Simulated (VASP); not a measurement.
# Neighbours in MgMnGe, shell by shell

MgMnGe in the tetragonal space group P4/nmm, a = 3.781 Å and c = 6.364 Å. Cell and atoms were relaxed with PBEsol with D3(BJ) dispersion in VASP.

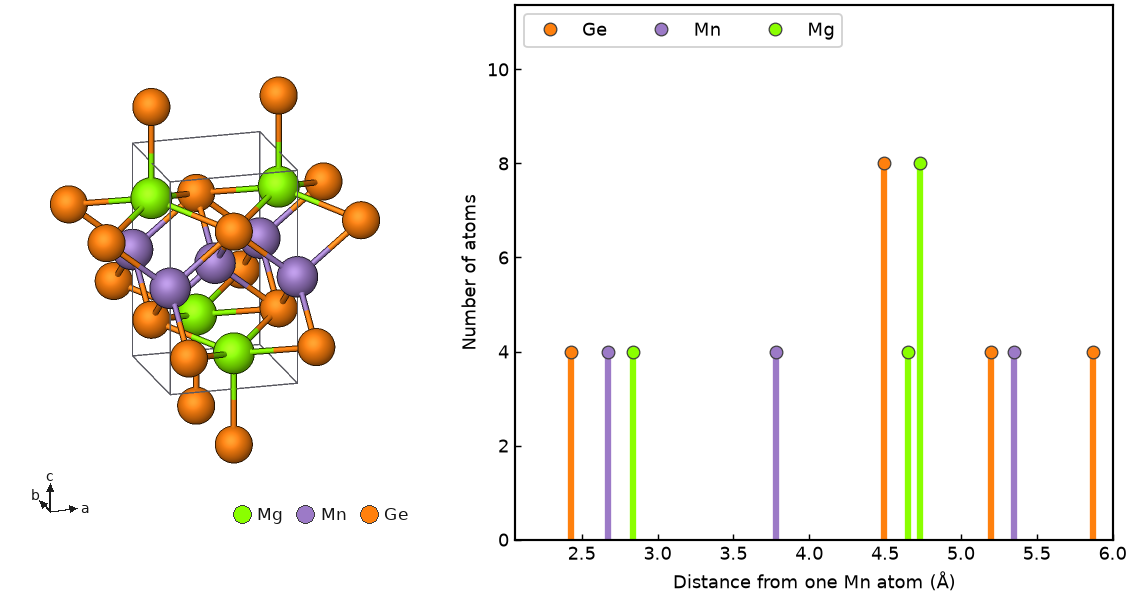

Counting outward from one Mn, the atoms come in shells: 4 Ge at 2.43 Å, 4 Mn at 2.67 Å, 4 Mg at 2.84 Å and 4 Mn at 3.78 Å. These are the distances at which a pair distribution function of the crystal peaks. The nearest other Mn atoms lie 2.67 Å away, 1.10 times as far as the first shell.

```
distance (Å)  element  atoms
       2.426       Ge      4
       2.673       Mn      4
       2.838       Mg      4
       3.781       Mn      4
       4.492       Ge      8
       4.649       Mg      4
       4.727       Mg      8
       5.198       Ge      4
       5.347       Mn      4
       5.872       Ge      4
```

The relaxed cell's volume is 11.9 % smaller than the measured one.

Measured cost: 6.5 min on 2 MPI ranks of Intel Xeon 6975P-C (Granite Rapids), shared host (VASP, cell relaxation, PBEsol+D3(BJ), spin-polarised, MgMnGe, 6 atoms, k-mesh 6×6×4, cutoff 520 eV).
